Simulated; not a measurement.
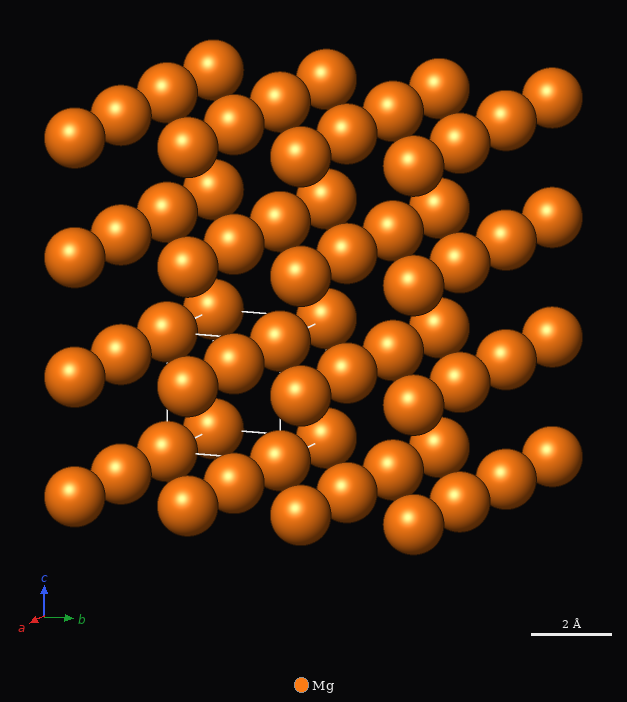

*The input geometry (spheres-only view of the cell of the calculation, repeated 3 × 3 × 3, seen slightly off an axis).*

**Geometry relaxation, with input and output: Mg (part 1 of 2)**

- system: Mg (Pm-3m, 1 atom in the cell)
- method: DFT, PBE, plane waves, PAW, no spin polarisation

The structure derives from a Materials Project entry.

**Input**
```yaml
crystal:
  lattice:
    - [3.0596891052, 0.0, 0.0]
    - [0.0, 3.0596891052, 0.0]
    - [0.0, 0.0, 3.0596891052]
  atoms:
    - { symbol: Mg, position: [0.0, 0.0, 0.0] }
basis:
  ecutwfc: "18.4 Ry"
kpoints:
  mp_grid: { grid: [12, 12, 12] }
hamiltonian:
  xc: pbe
scf:
  occupations: { method: gaussian, width: 0.1 }
output:
  forces: true
  eigenvalues: true
  stress: true
relax:
  adjacent_minimum: "off"
  f_tol: 0.025
  max_steps: 70
  cell: { stress_tol: 0.12 }
```

Run on 2 threads of Arm Neoverse N1, 24 GiB of memory available, shared host.

Run as:
```bash
dft run input.yaml --threads 2 --pin off --max-ram 5120MiB --backend cpu --events-out ev --progress --plain --runs-dir out
```

**Output**
```
Warning: basis.ecutwfc = 250.34475346308957 eV is below the records' recommended 420 eV, and the density's cutoff is lower with it unless basis.ecutrho_ratio is high enough to keep the records' density cutoff: compare with a run at a higher cutoff
The last accepted step is kept in [file] (removed where the run ends without a failure and the disk answers)
Engine: dft, aarch64-unknown-linux-gnu
Pseudopotentials: kind: paw
Pseudopotential: Mg, paw, valence charge 10, recommended cutoff 420 eV (normal), Mg.paw
Functional definition: PBE
  parameter kappa = 0.804
  parameter beta = 0.06672455060314922
  exchange = pbe_x(kappa = kappa, mu = beta*pi^2/3)
  correlation = pbe_c(beta = beta)
Crystal: 1 atoms, lattice volume = 28.644 Å³
Basis set: ecut = 250.34475346308957 eV, 251 PW (Γ), exchange–correlation on 32×32×32 points (8 copies of the dense FFT grid, shifted against one another)
Bands: 9, of which v1, the nominal top of the filled ones, is band 5 counted from 1 (4 counted from 0)
Symmetry: 48 space group operations
Space group: Pm-3m (ITA 221), of the structure as read, at distance tolerance 3.1e-5 Å
k-points: 84 of 1728
Non-local potential: Mg, projectors of the file, l = 0: 3, l = 1: 2, l = 2: 1
PAW form: soft (Blöchl's): semilocal exchange-correlation on the pseudo side does not see the compensation charge
PAW one-centre angular grid: Mg, 110 points (default); XC on 64 Gauss nodes
Initial density: superposition of atomic densities (neutral atoms: chi_scale 0, normalization atom), corrected by the library's trained network
Initial wavefunctions: pseudopotential atomic-orbital guess
Functional: x = pbe(κ = 0.804, μ = 0.2195149727645171), c = pbe(β = 0.06672455060314922)
SCF iter   1: F=—  HF=-1923.220674 eV  |F-HF|=—  |Δ(HF+E_count)|=         —  Δρ=5.21e-3  dr2=1.54e-3  ethr=1.77e-3  ⟨swp⟩=5.0  Hψ=4878  notcnv=0
preconditioner: auto → none  [metal: Δε(μ)=0.112 eV  Ē_g=8.734 eV  σ=0.100 eV  W_gap=0.50  n_scr=6 (ndim 8)  ℏωp=9.8 eV  f_vac=0.000  D(μ)=0.61/eV (n_scr^D=0)  sad-step TF]
SCF iter   2: F=—  HF=-1923.218905 eV  |F-HF|=—  |Δ(HF+E_count)|=   1.77e-3  Δρ=2.00e-3  dr2=2.59e-4  ethr=1.54e-5  ⟨swp⟩=2.0  Hψ=1764  notcnv=0
SCF iter   3: F=—  HF=-1923.218983 eV  |F-HF|=—  |Δ(HF+E_count)|=   7.81e-5  Δρ=3.59e-4  dr2=1.08e-5  ethr=2.59e-6  ⟨swp⟩=2.0  Hψ=1150  notcnv=0  defer=1
SCF iter   4: F=—  HF=-1923.218753 eV  |F-HF|=—  |Δ(HF+E_count)|=   2.31e-4  Δρ=3.53e-5  dr2=1.65e-7  ethr=1.08e-7  ⟨swp⟩=1.8  Hψ=823  notcnv=0  defer=1
iter 5 did not close the SCF: its close was put off for the readings that it lacked (scf_convergence_deferred on its scf_iter line)
SCF iter   5: F=-1923.218753 eV  HF=-1923.218753 eV  |F-HF|=1.96e-9  |Δ(HF+E_count)|=   2.96e-7  Δρ=3.92e-6  dr2=3.77e-9  ethr=1.65e-9  ⟨swp⟩=2.6  Hψ=1142  notcnv=0  defer=1
SCF iter   6: F=-1923.218753 eV  HF=-1923.218753 eV  |F-HF|=0.00e0  |Δ(HF+E_count)|=  9.90e-10  Δρ=6.64e-7  dr2=8.43e-11  ethr=3.77e-11  ⟨swp⟩=1.9  Hψ=2516  notcnv=0
SCF 1 converged in 6 iterations: F = -1923.218753 eV  dr2 = 8.43e-11
  greatest PAW one-centre occupation: 1.003 electrons in one spin orbital (limit 2), on the Mg atom at site 0 (counted from 0), in its partial waves of l = 1
relax step   1: F+E_penalty+E_count = -1923.21875282 eV  Δ(F+E_penalty+E_count) = +0.000e0 eV  max|allowed force component| = 0.000e0 eV/Å  Δτ_max = 0.0000 Å  P = -0.761 GPa  Ω = 28.644 Å³  (6 SCF iters, dr2 threshold 1.00e-7 eV, accepted)
Crystal: 1 atoms, lattice volume = 28.087 Å³
Initial density: handed on by an earlier stage of this run
Initial wavefunctions: those handed on with the density
iter 1 solved again at ethr=1.53e-7 eV; its pass at ethr=3.10e-3 eV (dr2=1.53e-5 eV) is discarded
SCF iter   1: F=—  HF=-1923.248803 eV  |F-HF|=—  |Δ(HF+E_count)|=         —  Δρ=4.28e-4  dr2=1.43e-5  ethr=1.53e-7  ⟨swp⟩=2.1  Hψ=6459  notcnv=0
preconditioner: auto → none  [insulator: Δε(μ)=0.106 eV  Ē_g=8.839 eV  σ=0.100 eV  W_gap=0.51  n_scr=6 (ndim 8)  ℏωp=9.9 eV  f_vac=0.000  D(μ)=0.63/eV (n_scr^D=0)  ε∞_Penn≈2.3]
SCF iter   2: F=—  HF=-1923.248568 eV  |F-HF|=—  |Δ(HF+E_count)|=   2.35e-4  Δρ=1.43e-4  dr2=3.29e-6  ethr=1.43e-7  ⟨swp⟩=2.0  Hψ=1155  notcnv=0
SCF iter   3: F=—  HF=-1923.248565 eV  |F-HF|=—  |Δ(HF+E_count)|=   2.76e-6  Δρ=2.70e-5  dr2=1.16e-7  ethr=3.29e-8  ⟨swp⟩=2.0  Hψ=1101  notcnv=0
SCF iter   4: F=-1923.248565 eV  HF=-1923.248565 eV  |F-HF|=1.07e-9  |Δ(HF+E_count)|=   3.04e-9  Δρ=2.66e-6  dr2=6.59e-10  ethr=1.00e-9  ⟨swp⟩=4.6  Hψ=3313  notcnv=0
SCF 2 converged in 4 iterations: F = -1923.248565 eV  dr2 = 6.59e-10
relax step   2: F+E_penalty+E_count = -1923.24856521 eV  Δ(F+E_penalty+E_count) = -2.981e-2 eV  max|allowed force component| = 0.000e0 eV/Å  Δτ_max = 0.0000 Å  P = +0.675 GPa  Ω = 28.087 Å³  energy of the carried Pulay correction = +2.967e-2 eV  (4 SCF iters, dr2 threshold 1.00e-7 eV, accepted)
Crystal: 1 atoms, lattice volume = 28.346 Å³
iter 1 solved again at ethr=3.31e-8 eV; its pass at ethr=3.10e-3 eV (dr2=3.31e-6 eV) is discarded
SCF iter   1: F=—  HF=-1923.235479 eV  |F-HF|=—  |Δ(HF+E_count)|=         —  Δρ=1.91e-4  dr2=3.57e-6  ethr=3.31e-8  ⟨swp⟩=2.1  Hψ=6244  notcnv=0
preconditioner: auto → none  [insulator: Δε(μ)=0.112 eV  Ē_g=8.791 eV  σ=0.100 eV  W_gap=0.53  n_scr=6 (ndim 8)  ℏωp=9.9 eV  f_vac=0.000  D(μ)=0.63/eV (n_scr^D=0)  ε∞_Penn≈2.3]
SCF iter   2: F=—  HF=-1923.235247 eV  |F-HF|=—  |Δ(HF+E_count)|=   2.32e-4  Δρ=6.80e-5  dr2=5.98e-7  ethr=3.31e-8  ⟨swp⟩=2.0  Hψ=1173  notcnv=0
SCF iter   3: F=-1923.235246 eV  HF=-1923.235246 eV  |F-HF|=5.08e-9  |Δ(HF+E_count)|=   7.44e-7  Δρ=1.14e-5  dr2=2.42e-8  ethr=1.00e-9  ⟨swp⟩=2.7  Hψ=2687  notcnv=0
SCF 3 converged in 3 iterations: F = -1923.235246 eV  dr2 = 2.42e-8
relax step   3: F+E_penalty+E_count = -1923.23524622 eV  Δ(F+E_penalty+E_count) = +1.332e-2 eV  max|allowed force component| = 0.000e0 eV/Å  Δτ_max = 0.0000 Å  P = +0.009 GPa  Ω = 28.346 Å³  energy of the carried Pulay correction = +1.580e-2 eV  (3 SCF iters, dr2 threshold 1.00e-7 eV, accepted)
Initial wavefunctions: pseudopotential atomic-orbital guess (no wavefunctions were taken with the density)
iter 1 solved again at ethr=3.06e-8 eV; its pass at ethr=3.10e-3 eV (dr2=3.06e-6 eV) is discarded
SCF iter   1: F=—  HF=-1923.222851 eV  |F-HF|=—  |Δ(HF+E_count)|=         —  Δρ=2.07e-4  dr2=2.39e-6  ethr=3.06e-8  ⟨swp⟩=3.0  Hψ=6668  notcnv=0
SCF iter   2: F=—  HF=-1923.222623 eV  |F-HF|=—  |Δ(HF+E_count)|=   2.28e-4  Δρ=7.16e-5  dr2=2.46e-7  ethr=2.39e-8  ⟨swp⟩=2.0  Hψ=1174  notcnv=0
SCF iter   3: F=—  HF=-1923.222621 eV  |F-HF|=—  |Δ(HF+E_count)|=   1.85e-6  Δρ=1.14e-5  dr2=1.65e-8  ethr=2.46e-9  ⟨swp⟩=2.0  Hψ=1161  notcnv=0
SCF iter   4: F=—  HF=-1923.222621 eV  |F-HF|=—  |Δ(HF+E_count)|=   1.63e-8  Δρ=2.18e-6  dr2=8.67e-10  ethr=1.65e-10  ⟨swp⟩=2.8  Hψ=1172  notcnv=0
SCF iter   5: F=—  HF=-1923.222621 eV  |F-HF|=—  |Δ(HF+E_count)|=  1.56e-10  Δρ=7.69e-7  dr2=1.68e-10  ethr=8.67e-12  ⟨swp⟩=2.7  Hψ=1196  notcnv=0
SCF iter   6: F=-1923.222621 eV  HF=-1923.222621 eV  |F-HF|=4.55e-13  |Δ(HF+E_count)|=  6.59e-12  Δρ=8.15e-8  dr2=1.33e-12  ethr=1.00e-12  ⟨swp⟩=3.8  Hψ=2014  notcnv=0
SCF 4 converged in 6 iterations: F = -1923.222621 eV  dr2 = 1.33e-12
relax step   4: F+E_penalty+E_count = -1923.22262104 eV  Δ(F+E_penalty+E_count) = +1.263e-2 eV  max|allowed force component| = 0.000e0 eV/Å  Δτ_max = 0.0000 Å  P = -0.560 GPa  Ω = 28.346 Å³  stress off target by 5.60e-1 GPa  SCF on the basis re-selected at this cell (its energy is not comparable with the rows above)  (6 SCF iters)
basis re-selected at this cell: Δ(F+E_penalty+E_count) = +1.263e-2 eV, ΔP = -0.569 GPa vs the last step (what re-selecting the basis moved, of the pressure what is left beyond the Pulay correction that the steps carried, after the strain that the cell walked since its last selection, with what the two solves' SCF thresholds leave and, on support functions, any second-order correction that the steps lacked; it is no measure of the basis error at this ecutwfc). This SCF's stress stands 5.60e-1 GPa from its target on what of the cell is left free (relax.cell.stress_tol is 1.20e-1 GPa) and its largest allowed force component is 0.00e0 eV/Å (relax.f_tol is 2.50e-2 eV/Å): not within both, so this SCF does not close the relaxation
Crystal: 1 atoms, lattice volume = 28.127 Å³
iter 1 solved again at ethr=1.57e-8 eV; its pass at ethr=3.10e-3 eV (dr2=1.57e-6 eV) is discarded
SCF iter   1: F=—  HF=-1923.234799 eV  |F-HF|=—  |Δ(HF+E_count)|=         —  Δρ=1.75e-4  dr2=2.25e-6  ethr=1.57e-8  ⟨swp⟩=2.4  Hψ=6278  notcnv=0
preconditioner: auto → none  [insulator: Δε(μ)=0.109 eV  Ē_g=8.832 eV  σ=0.100 eV  W_gap=0.52  n_scr=6 (ndim 8)  ℏωp=9.9 eV  f_vac=0.000  D(μ)=0.63/eV (n_scr^D=0)  ε∞_Penn≈2.3]
SCF iter   2: F=—  HF=-1923.234588 eV  |F-HF|=—  |Δ(HF+E_count)|=   2.11e-4  Δρ=5.69e-5  dr2=5.97e-7  ethr=1.57e-8  ⟨swp⟩=2.0  Hψ=1176  notcnv=0
SCF iter   3: F=-1923.234587 eV  HF=-1923.234587 eV  |F-HF|=5.12e-9  |Δ(HF+E_count)|=   4.06e-7  Δρ=1.19e-5  dr2=2.23e-8  ethr=1.00e-9  ⟨swp⟩=2.5  Hψ=2671  notcnv=0
SCF 5 converged in 3 iterations: F = -1923.234587 eV  dr2 = 2.23e-8
relax step   5: F+E_penalty+E_count = -1923.23458724 eV  Δ(F+E_penalty+E_count) = -1.197e-2 eV  max|allowed force component| = 0.000e0 eV/Å  Δτ_max = 0.0000 Å  P = -0.191 GPa  Ω = 28.127 Å³  energy of the carried Pulay correction = +1.145e-2 eV  (3 SCF iters, dr2 threshold 1.00e-7 eV, accepted)
Crystal: 1 atoms, lattice volume = 28.015 Å³
iter 1 solved again at ethr=5.46e-9 eV; its pass at ethr=3.10e-3 eV (dr2=5.46e-7 eV) is discarded
SCF iter   1: F=—  HF=-1923.240625 eV  |F-HF|=—  |Δ(HF+E_count)|=         —  Δρ=9.73e-5  dr2=6.78e-7  ethr=5.46e-9  ⟨swp⟩=2.1  Hψ=6224  notcnv=0
preconditioner: auto → none  [metal: Δε(μ)=0.101 eV  Ē_g=8.853 eV  σ=0.100 eV  W_gap=0.49  n_scr=6 (ndim 8)  ℏωp=9.9 eV  f_vac=0.000  D(μ)=0.63/eV (n_scr^D=0)]
SCF iter   2: F=—  HF=-1923.240427 eV  |F-HF|=—  |Δ(HF+E_count)|=   1.98e-4  Δρ=3.43e-5  dr2=2.53e-7  ethr=5.46e-9  ⟨swp⟩=2.0  Hψ=1176  notcnv=0
SCF iter   3: F=-1923.240427 eV  HF=-1923.240427 eV  |F-HF|=2.25e-9  |Δ(HF+E_count)|=   1.10e-7  Δρ=7.75e-6  dr2=8.57e-9  ethr=9.10e-10  ⟨swp⟩=2.1  Hψ=2651  notcnv=0
SCF 6 converged in 3 iterations: F = -1923.240427 eV  dr2 = 8.57e-9
relax step   6: F+E_penalty+E_count = -1923.24042732 eV  Δ(F+E_penalty+E_count) = -5.840e-3 eV  max|allowed force component| = 0.000e0 eV/Å  Δτ_max = 0.0000 Å  P = -0.004 GPa  Ω = 28.015 Å³  energy of the carried Pulay correction = +1.723e-2 eV  (3 SCF iters, dr2 threshold 9.10e-8 eV, accepted)
iter 1 solved again at ethr=6.56e-8 eV; its pass at ethr=3.10e-3 eV (dr2=6.56e-6 eV) is discarded
SCF iter   1: F=—  HF=-1923.222087 eV  |F-HF|=—  |Δ(HF+E_count)|=         —  Δρ=3.09e-4  dr2=5.66e-6  ethr=6.56e-8  ⟨swp⟩=2.8  Hψ=6635  notcnv=0
SCF iter   2: F=—  HF=-1923.221885 eV  |F-HF|=—  |Δ(HF+E_count)|=   2.02e-4  Δρ=1.00e-4  dr2=4.91e-7  ethr=5.66e-8  ⟨swp⟩=2.0  Hψ=1173  notcnv=0
SCF iter   3: F=—  HF=-1923.221885 eV  |F-HF|=—  |Δ(HF+E_count)|=   3.74e-7  Δρ=1.61e-5  dr2=3.09e-8  ethr=4.91e-9  ⟨swp⟩=2.0  Hψ=1160  notcnv=0
SCF iter   4: F=—  HF=-1923.221885 eV  |F-HF|=—  |Δ(HF+E_count)|=   4.03e-8  Δρ=2.11e-6  dr2=1.11e-9  ethr=3.09e-10  ⟨swp⟩=2.6  Hψ=1114  notcnv=0
SCF iter   5: F=—  HF=-1923.221885 eV  |F-HF|=—  |Δ(HF+E_count)|=  1.44e-10  Δρ=5.41e-7  dr2=1.08e-10  ethr=1.11e-11  ⟨swp⟩=2.8  Hψ=1190  notcnv=0
SCF iter   6: F=-1923.221885 eV  HF=-1923.221885 eV  |F-HF|=0.00e0  |Δ(HF+E_count)|=  1.57e-11  Δρ=2.00e-8  dr2=6.39e-14  ethr=1.00e-12  ⟨swp⟩=3.7  Hψ=2005  notcnv=0
SCF 7 converged in 6 iterations: F = -1923.221885 eV  dr2 = 6.39e-14
relax step   7: F+E_penalty+E_count = -1923.22188517 eV  Δ(F+E_penalty+E_count) = +1.854e-2 eV  max|allowed force component| = 0.000e0 eV/Å  Δτ_max = 0.0000 Å  P = -0.325 GPa  Ω = 28.015 Å³  stress off target by 3.25e-1 GPa  SCF on the basis re-selected at this cell (its energy is not comparable with the rows above)  (6 SCF iters)
basis re-selected at this cell: Δ(F+E_penalty+E_count) = +1.854e-2 eV, ΔP = -0.321 GPa vs the last step (what re-selecting the basis moved, of the pressure what is left beyond the Pulay correction that the steps carried, after the strain that the cell walked since its last selection, with what the two solves' SCF thresholds leave and, on support functions, any second-order correction that the steps lacked; it is no measure of the basis error at this ecutwfc). This SCF's stress stands 3.25e-1 GPa from its target on what of the cell is left free (relax.cell.stress_tol is 1.20e-1 GPa) and its largest allowed force component is 0.00e0 eV/Å (relax.f_tol is 2.50e-2 eV/Å): not within both, so this SCF does not close the relaxation
```

The run behind this took 6.8 s (wall time) on 2 threads of Arm Neoverse N1. The machine was shared with other jobs. The program was a development build.
